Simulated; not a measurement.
# The complex V_S-Sb_Al in SrAl2S4 (Cccm) at charge 0, part 2 of 2

Aim: the structure, spin and electronic states of V_S-Sb_Al in SrAl2S4 (Cccm) with charge 0. The model is a cell of 56 host atoms with 1 site emptied and Sb put on another atom's site.

Plane-wave PAW DFT, PBEsol; relaxation and single points of a defect supercell.

So far: Starting point; Geometry, PBEsol.

**2. Geometry, PBEsol (continued)**

Level of this step: plane-wave PAW DFT, PBEsol; relaxation of all atoms of a defect supercell.

The steps of the relaxation:

```
step  energy less that of the first step (eV)  largest force component (eV/Å)
   1                                   0.0000                          3.0900
   2                                  -2.1209                          1.7226
   3                                  -2.7405                          0.9088
   4                                  -3.0280                          0.5426
   5                                  -3.1843                          0.2657
   6                                  -3.2640                          0.1897
   7                                  -3.2761                          0.2470
   8                                  -3.2933                          0.0981
   9                                  -3.2997                          0.0344
  10                                  -3.3011                          0.0103
```

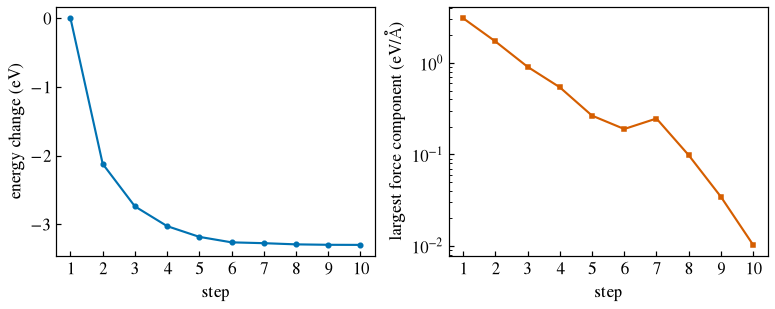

Energy and largest force along the relaxation.

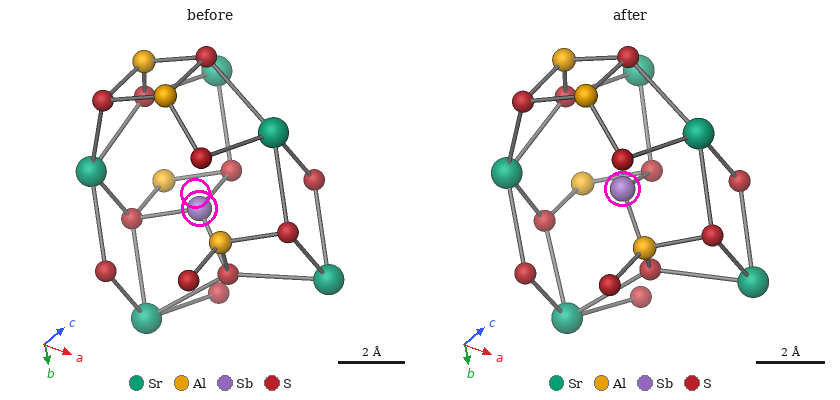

Before and after: the atoms that start within 5 Å of the centre. Sb14, which moves most, is ringed if it is among them. A ring with no atom in it marks the empty centre.

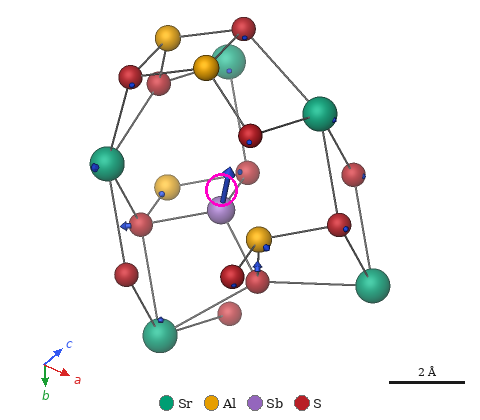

Displacements in the relaxation from the typed sites near the centre, exaggerated, the mean shift taken out; the longest in the cell stands for 0.94 Å. A ring marks the centre wherever it is empty.

The atoms that moved most (Å, from the sites as typed, ahead of the random displacement, the mean shift of all atoms taken out):

```
atom      dx      dy      dz  length
Sb14  -0.446   0.204  -0.800   0.938
 S30   0.121  -0.191  -0.028   0.228
 S48   0.083   0.097  -0.180   0.221
 Sr6   0.158  -0.086   0.048   0.186
Al12  -0.128   0.012   0.075   0.149
 Sr2   0.061   0.060  -0.083   0.119
 Al9  -0.059  -0.083   0.009   0.102
 S38   0.033   0.003   0.082   0.088
```

The largest force component ends at 0.0103 eV/Å, within the tolerance of 0.03 eV/Å. The energy fell by 3.30 eV, counted from the randomly displaced start.

The atoms nearest to the centre after the run:

```
atom  distance (Å)
Sb14         0.398
 S48         2.466
Al12         2.512
 S25         3.015
 S30         3.084
 Sr6         3.353
 S49         3.422
 S32         3.672
 S26         3.677
```

**3. Levels and charges at this geometry**

This run also reports how far each state near the gap is spread, and the spin density at the nuclei.

q0_M2.point/input.yaml

```yaml
crystal:
  checkpoint: "../q0_M2.relax.run"
  host: checkpoint
basis:
  ecutwfc: 420
  xc_grid: 2
hamiltonian:
  xc: pbesol
kpoints:
  mp_grid: { grid: [1, 1, 1], shift: [0.25, 0.25, 0.25] }
magnetization:
  spin_polarized: true
  initial_magnetization: 2
  spin_locking: { lock_magnetization: hard }
scf:
  occupations: { method: fixed }
  max_iter: 80
output:
  forces: true
  eigenvalues: true
  charged_corrections:
    epsilon: [5.15, 4.65, 4.64]
    static_epsilon: [9.32, 8.46, 7.92]
    defect_position: [0.40014, 0.519295, 0.855177]
  eigenstates: { localisation: true }
  populations: true
  efg: {}
  band_densities: [{ bands: [v1, v1] }, { bands: [c1, c1] }]
  write_density: true
  write_potential: true
  volumetric_format: npy
checkpoint:
  read: "../q0_M2.relax.run"
  write: "../q0_M2.point.run"
  compress: false
  write_wavefunctions: false
  write_every: 100000
```

On the command line:

```sh
$ dft run input.yaml --threads 4 --pin off --max-ram 6594MiB --backend cpu --events-out ev --progress --plain --runs-dir out
```

Numbers of over 12 decimals in the logs are rounded to 6 here.

The log of the run:

```text
[...]
crystal.checkpoint: the structure is that of <dir>, a `relax` run, at its step 10: its result, under pbesol at a charge of 0 e; 55 atoms read, 0 with a starting moment; crystal.structure_sha256 for this input is
Sr, Sb: output.efg is read without spin–orbit coupling, which moves field gradients at and beside such atoms by some per cent and up to a factor of two; PAW files take it under magnetization.noncollinear and magnetization.spin_orbit
[...]
Crystal: 55 atoms, lattice volume = 1277.713 Å³
Basis set: ecut = 420 eV, 24919 PW (Γ), exchange–correlation on 200×162×160 points (8 copies of the dense FFT grid, shifted against one another)
Bands: 219, of which v1, the nominal top of the filled ones, is band 163 counted from 1 (162 counted from 0)
Symmetry: 1 space group operations
[...]
k-points: 1
[...]
Stability of the state it starts from, as read at its close in the collinear treatment: not read negative (Ritz values of 1 − χ₀K, real part plus size of imaginary part, from 1.0 to 1.4, by its mixing steps under no symmetry); [...]
Starting moments: Σ|m| = 2 μB on 55 of 55 sites; this step starts from the density that it was given
[...]
SCF iter   1: F=—  HF=-69722.407620 eV  |F-HF|=—  |Δ(HF+E_count)|=         —  Δρ=2.96e-7 (↑2.85e-7 ↓2.96e-7)  dr2=9.26e-9  dr2_m=2.20e-11  M=2.000 μB ∫|m|=2.068 μB  β_m=0.30  ethr=8.92e-12  ⟨swp⟩=4.0  Hψ=1058  notcnv=0
[...]
SCF iter   2: F=-69722.407620 eV  HF=-69722.407620 eV  |F-HF|=1.11e-8  |Δ(HF+E_count)|=   4.69e-9  Δρ=2.11e-7 (↑2.07e-7 ↓2.11e-7)  dr2=5.34e-9  dr2_m=1.08e-11  M=2.000 μB ∫|m|=2.068 μB  ethr=2.84e-12  ⟨swp⟩=7.0  Hψ=2040  notcnv=0
SCF 1 converged in 2 iterations: F = -69722.407620 eV  dr2 = 5.34e-9
[...]
SCF converged after 2 iterations
[...]
Magnetization: 2.0000 μB (164.0000 up, 162.0000 down)
Absolute magnetization: 2.0719 μB (∫|ρ↑−ρ↓|, with the PAW one-centre terms)
[...]
Per-site moments (μB) at R_I (Å): [(0.00736062, 1.258050), (0.00291959, 1.234972), (0.00247169, 1.261792), [... 52 left out ...]
Free energy (F): -69722.407620 eV
[...]
Internal energy: -69722.407620 eV  (E = F + TS)
E sigma→0 (E₀):  -69722.407620 eV
Fermi energy:    6.211709 (↑ 6.211709, ↓ 4.547797) eV
[...]
--- Forces (eV/Å), atoms counted from 1 ---
  atom   1  Sr    -0.00160183     0.00204180     0.00136335
  atom   2  Sr    -0.00163875    -0.00064036     0.00333132
  [... 3 atoms left out ...]
  atom   6  Sr    -0.00284557    -0.00116210    -0.00129319
  [... 2 atoms left out ...]
  atom   9  Al     0.00939785     0.00369446     0.00163766
  [... 2 atoms left out ...]
  atom  12  Al     0.00037629     0.00041138    -0.00324532
  [... 1 atom left out ...]
  atom  14  Sb    -0.01024428     0.00405090    -0.00773178
  [... 10 atoms left out ...]
  atom  25  S      0.00185807     0.00287528     0.00131144
  atom  26  S     -0.00476082    -0.00464911     0.00071387
  [... 3 atoms left out ...]
  atom  30  S      0.00508482    -0.00281019     0.00309364
  [... 1 atom left out ...]
  atom  32  S      0.00357762    -0.00096263    -0.00113774
  [... 15 atoms left out ...]
  atom  48  S     -0.00103099     0.00141262     0.00278262
  atom  49  S     -0.00094059     0.00069818     0.00314506
  [... 6 atoms left out ...]
  max |Σ_I F_I| component: 2.16e-5 eV/Å
--- PAW observables at the nuclei: V_zz in 10²¹ V/m², potentials from the cell's mean, atoms counted from 1 ---
  [... 10 lines on atoms farther from the defect left out ...]
  atom   6  Sr V_zz =    +4.471321   η = 0.8409   by run symmetry: allowed
            electrostatic potential = -5506.312920 V   contact ρ = 400380.865045 e/Å³   contact ρ_s (e/Å³): all electrons +0.125422, valence +0.125117
  [... 4 lines on atoms farther from the defect left out ...]
  atom   9  Al V_zz =    -1.627873   η = 0.7999   by run symmetry: allowed
[...]
atom  12  Al V_zz =    +2.634658   η = 0.8165   by run symmetry: allowed
[...]
atom  14  Sb V_zz =   -26.184444   η = 0.8576   by run symmetry: allowed
[...]
atom  25  S  V_zz =    +8.283040   η = 0.8824   by run symmetry: allowed
[...]
atom  26  S  V_zz =    -5.219868   η = 0.5976   by run symmetry: allowed
[...]
atom  30  S  V_zz =    -6.060765   η = 0.2170   by run symmetry: allowed
[...]
atom  32  S  V_zz =    -5.006560   η = 0.5863   by run symmetry: allowed
[...]
atom  48  S  V_zz =   +10.638676   η = 0.8517   by run symmetry: allowed
[...]
atom  49  S  V_zz =    -5.757417   η = 0.5130   by run symmetry: allowed
[...]
--- Band table (eV) ---
[...]
--- Löwdin populations: 55 sites ---
  site symbol       q [e]    m [muB]
     0     Sr      8.3209     0.0020
     1     Sr      8.3313     0.0010
  [... 3 atoms left out ...]
     5     Sr      8.3251     0.0063
  [... 2 atoms left out ...]
     8     Al      2.4884     0.0072
  [... 2 atoms left out ...]
    11     Al      2.6446     0.3337
  [... 1 atom left out ...]
    13     Sb     14.6983     0.8056
  [... 10 atoms left out ...]
    24      S      6.6016     0.1916
    25      S      6.5671     0.0079
  [... 3 atoms left out ...]
    29      S      6.6726     0.2216
  [... 1 atom left out ...]
    31      S      6.5872     0.0266
  [... 15 atoms left out ...]
    47      S      6.5113     0.0737
    48      S      6.5649     0.0042
  [... 6 atoms left out ...]
  spilling = 0.012210 (of n_electrons = 326.000000)
--- Band densities, each state counted as filled ---
  window                                       electrons  max residual (eV)  cut levels
  bands: [v1, v1]                    1.000000 + 1.000000             1.2e-5           0
  bands: [c1, c1]                    1.000000 + 1.000000             1.6e-5           0
```

The job ended after 29 s (4 threads of Arm Neoverse V2, shared host; peak memory 3 GiB; 1.9 min of CPU time).

From eigenstates.tsv, first k-point; energies on the run's zero. The participation number counts the atoms that a state is spread over, of 55; bands count from 0.

```
spin  band  energy (eV)  occupation  participation  largest share on  share
down   156        4.163        1.00           19.7               S30   0.13
down   157        4.242        1.00           20.2               S54   0.14
down   158        4.286        1.00           21.9               S30   0.13
down   159        4.303        1.00           23.4               S34   0.06
down   160        4.332        1.00           28.2               S30   0.09
down   161        4.548        1.00            7.4               S30   0.31
down   162        6.509        0.00            7.1              Sb14   0.28
down   163        6.881        0.00            5.4              Sb14   0.39
down   164        7.715        0.00            6.7              Sb14   0.32
down   165        8.483        0.00           39.9               Sr3   0.06
down   166        8.541        0.00           39.7              Al20   0.05
  up   158        4.253        1.00           14.9               S30   0.16
  up   159        4.298        1.00           25.8               S34   0.06
  up   160        4.317        1.00           29.8               S50   0.06
  up   161        4.436        1.00           11.2               S30   0.22
  up   162        5.905        1.00            7.8              Sb14   0.24
  up   163        6.212        1.00            5.4              Sb14   0.39
  up   164        7.519        0.00            6.2              Sb14   0.33
  up   165        8.444        0.00           40.7               Sr8   0.07
  up   166        8.491        0.00           41.0              Al12   0.06
  up   167        8.557        0.00           35.1              Al24   0.07
  up   168        8.605        0.00           45.1              Sb14   0.04
```

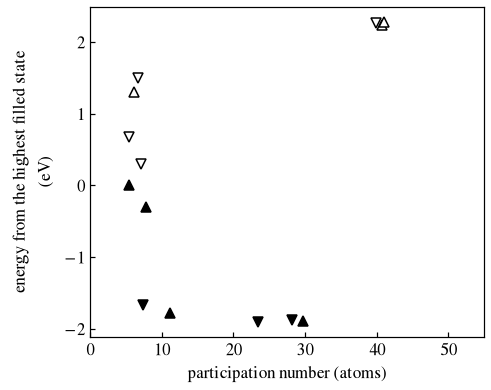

States next to the filling edge at the first k-point: energy against spread. Filled marks are occupied, open marks empty; triangles up and down are the spins.

Under PBEsol at one point at (¼, ¼, ¼), the highest filled state is spin up, spread over 5 of 55 atoms, and the lowest empty one, 0.30 eV above it, is spin down, spread over 7 of 55 atoms.

Valence electrons by atom (Löwdin), nearest atoms first, with the excess over far atoms of the same element, which can also hold differences between inequivalent host sites (the log counts sites from 0):

```
atom  distance from the centre (Å)  electrons  excess
Sb14                          0.40     14.698       -
 S48                          2.47      6.511  -0.057
Al12                          2.51      2.645   0.190
 S25                          3.02      6.602   0.034
 S30                          3.08      6.673   0.105
 Sr6                          3.35      8.325   0.007
 S49                          3.42      6.565  -0.003
 S32                          3.67      6.587   0.019
```

The largest moments in the atoms' spheres: Sb14 0.26, S30 0.13, S25 0.11, Al12 0.07, S48 0.04, S28 0.03 μB.

Contact couplings A = (2/3) μ0 ge μB gN μN ρs / (2S h), for each element's most abundant magnetic isotope:

```
atom  isotope  distance from the centre (Å)  contact spin density (e/Å³)  A (MHz)
Sb14    121Sb                          0.40                         10.5    840.3
Al12     27Al                          2.51                         1.90    163.8
 S25      33S                          3.02                         1.05     26.8
Al16     27Al                          5.84                        0.181     15.6
 S32      33S                          3.67                        0.517     13.2
 S30      33S                          3.08                        0.511     13.0
Al10     27Al                          5.47                        0.126     10.9
Al24     27Al                          6.14                       0.0888      7.7
 S29      33S                          6.19                        0.267      6.8
Al19     27Al                          5.71                       0.0775      6.7
```

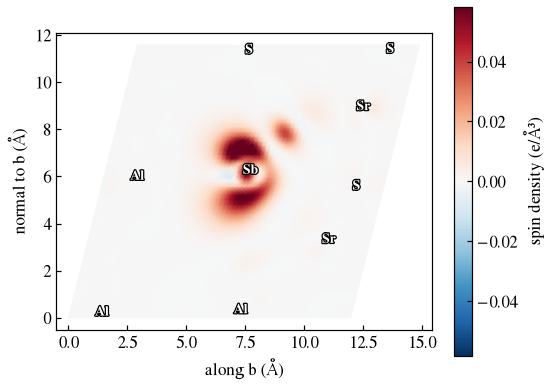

Spin density in the bc plane at fractional x = 0.400, through the centre, with atoms of Sr and Al and Sb and S within 0.45 Å of it.

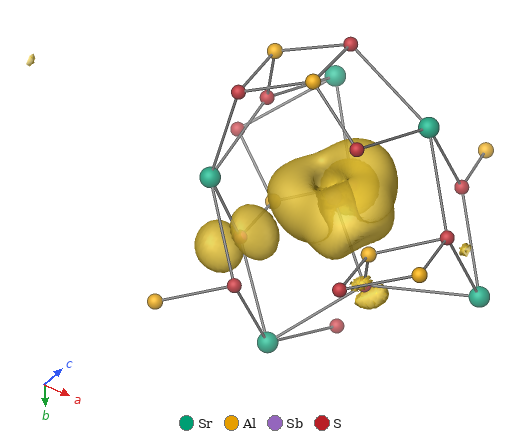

Surface of spin density = 0.025 e/Å³, which holds about 50 % of the integral of its size. Atoms within 5.5 Å of the centre are drawn.

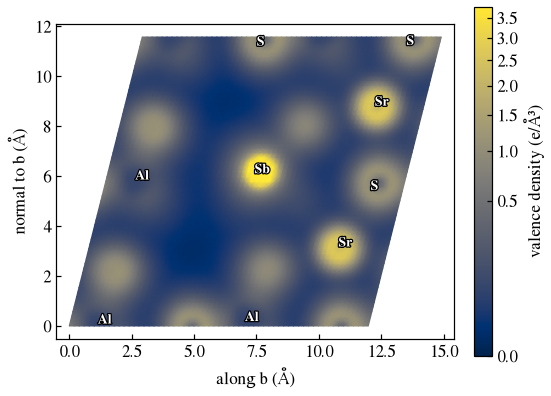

Valence density in the bc plane at fractional x = 0.400, through the centre, with atoms of Sr and Al and Sb and S within 0.45 Å of it. It is the smooth field of the valence electrons, not physical close to the nuclei. The colour scale is stretched toward low values.

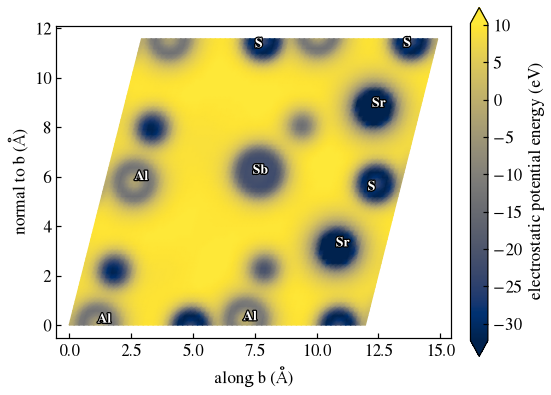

Electrostatic potential energy in the bc plane at fractional x = 0.400, through the centre, with atoms of Sr and Al and Sb and S within 0.45 Å of it. With pseudopotentials it is smooth inside the atoms' cores, unlike the true potential.

From the caveats of place-levels on the PBEsol run of this state at one point at (¼, ¼, ¼), each cut to its opening words:

- charge 0 (2 μB): its displacements don't fall off away from the defect: farther atoms stand 0.017 Å off the host's places

**4. Summary of results**

| Quantity | Value |
| --- | --- |
| charge | 0 |
| total moment | 2.00 μB, locked in the input |
| energy over the lowest state of this charge, uncorrected | 0.27 eV |
| energy gained in the first finished relaxation of this state as set up | 3.30 eV, from the randomly displaced start |
| largest displacement from the ideal sites | 0.94 Å |
| atoms nearest to the centre | Sb 0.40, S 2.47, Al 2.51, S 3.02, S 3.08, Sr 3.35 Å |
| highest filled state at the first k-point | spin up, spread over 5 of 55 atoms |
| lowest empty state at the first k-point | 0.30 eV above it, spin down, spread over 7 of 55 atoms |
| largest contact hyperfine coupling | 840 MHz (121Sb, Sb14) |

**Reading.** At charge 0 the cell relaxes by 3.30 eV from its start (a figure that depends in part on that start) in its first finished relaxation; after the last one (PBEsol) atoms stand up to 0.94 Å from the ideal sites; at the first k-point the highest filled state is spread over 5 of 55 atoms and the lowest empty one lies 0.30 eV above it. place-levels (PBEsol) holds charge 0 at 0 μB (lowest) and 2 μB (0.27 eV over the lowest), and puts (+1/0) at 1.73 eV (no change of the lowest state) and (0/−1) at 2.04 eV above the valence top, with a gap of 3.80 eV. Another run of this charge, with another spin or start, lies 0.27 eV lower under PBEsol at one point at (¼, ¼, ¼), so this is not the ground state. The energy fell by 3.301 eV from the randomly displaced start; against the sites as typed, Sb14 ends farthest off, by 0.94 Å, once the mean shift is taken out. Limits: one k-point off the zone centre stands for the whole zone; PBEsol makes the gap too small and tends to spread out bound carriers; spin–orbit coupling, which can matter with heavy atoms, is left out.

[Logs are printed without paths, hosts, clocks, repeated set-up lines and the standing remarks that a program may print on its own settings, such as how far it seeks lower states.]

[Hosts, paths, dates, database ids (printed as entryN), source tags and the programs' standing remarks are cut or masked in the printed files.]

[A defect's name tells the site on which it was built; relaxed atoms can leave that site.]

[For some hosts the program warned that the k-mesh of the response run may be too coarse for force constants and the static dielectric constant; such warnings are not shown here.]
